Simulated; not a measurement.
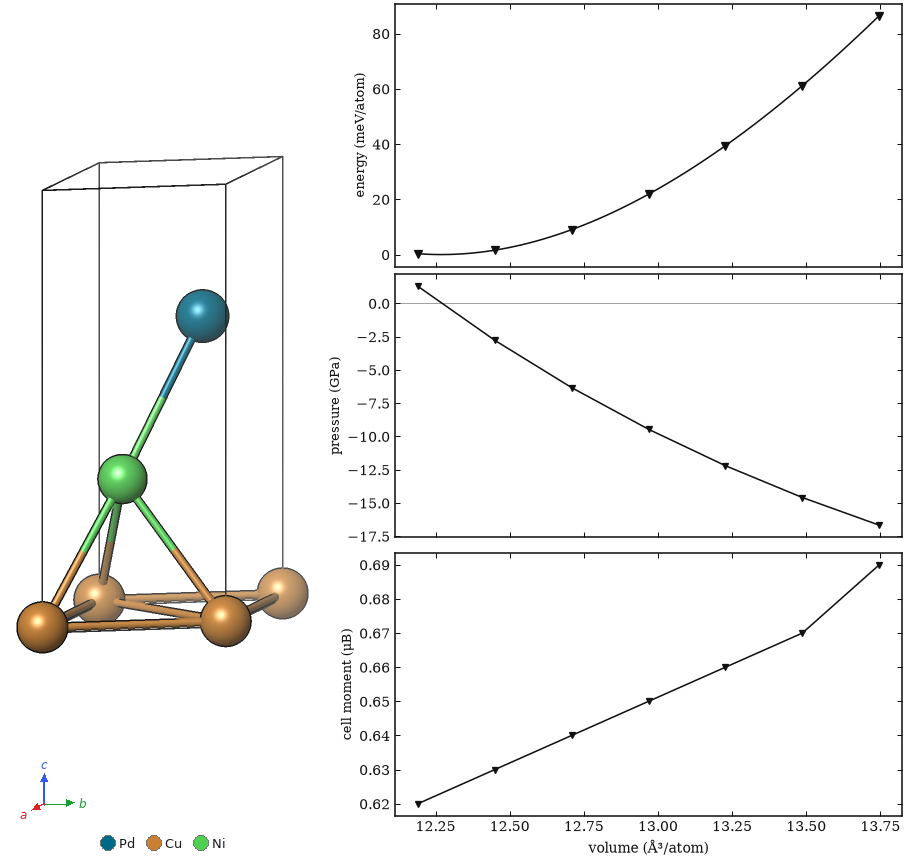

The figure shows the energy, pressure and cell moment against volume for CuNiPd, space group P3m1 (No. 156). The conventional cell is drawn beside the plot.

Cell as given: a = 2.659 Å, b = 2.659 Å, c = 6.353 Å, α = 90.00°, β = 90.00°, γ = 120.00°; 3 atoms.

Method: all-electron LAPW DFT, collinear spins; energies at scaled volumes of the given cell, shape and fractions fixed, counted from the fit's minimum, third-order Birch-Murnaghan fit. Level: PBEsol, collinear spin.

- k mesh: 11×11×4
- occupations: Fermi–Dirac
- smearing width: 0.05 eV
- potentials: all electron LAPW, scalar relativistic
- program settings: basis error eV/atom 0.001

Give the fitted equation-of-state parameters.

A third-order Birch–Murnaghan fit gives V0 = 12.27 Å³/atom, B0 = 197 GPa and B′ = 5.2.

What does the pressure do across the range?

It falls from 1.29 GPa at volume 12.19 Å³/atom to −16.67 GPa at 13.75 Å³/atom, and changes sign near 12.27 Å³/atom.

Caveats: shape and atomic fractions are frozen while scaling, which makes layered, chain and framework solids too stiff.

The computed values:

```
volume (Å³/atom)  energy (meV/atom)  pressure (GPa)  cell moment (μB)
           12.19               0.31            1.29              0.62
           12.45               1.59           -2.77              0.63
           12.71               9.03           -6.33              0.64
           12.97              21.87           -9.46              0.65
           13.23              39.45          -12.20              0.66
           13.49              61.17          -14.59              0.67
           13.75              86.52          -16.67              0.69
```

The PBEsol equation of state behind this (3 atoms in its input) took 7.6 min of wall time on 4 threads of Arm Neoverse V1. The host was shared, so the time is rough. The program was a development build.
